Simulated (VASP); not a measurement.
# Where the states of SiC lie

SiC in the hexagonal space group P6₃mc; a = 3.095 Å and c = 15.185 Å. Computed with PBE in VASP (12 × 12 × 3 k-points). The cell was relaxed with PBE. Zero is the top of the valence band.

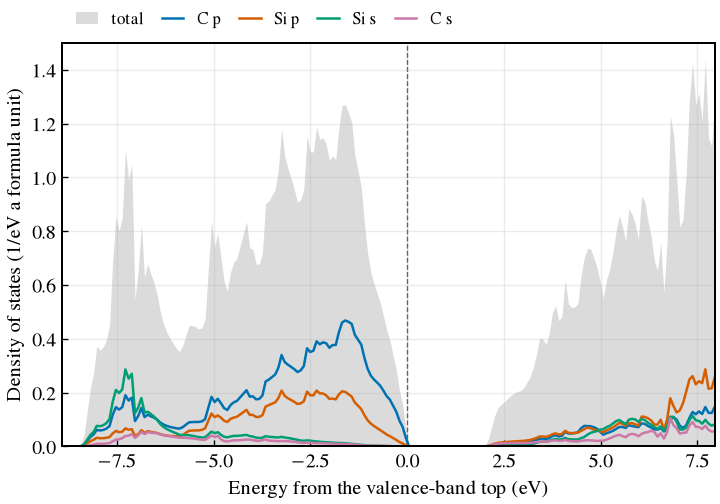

Between 0 and 2.03 eV the mesh has no states: that is the gap. The filled states reach without a break from zero down to about −8.4 eV and hold 6 electrons a formula unit. The run's other 2 electrons a formula unit lie deeper. PBE as a rule gives too small a gap, so the measured one is probably larger. The curves by orbital count only what lies inside spheres round the atoms.

Run time: 23 s on 8 MPI ranks of Intel Xeon 6975P-C (Granite Rapids), shared host (VASP, SCF and DOS, PBE, SiC, 12 atoms, k-mesh 12×12×3, cutoff 520 eV).
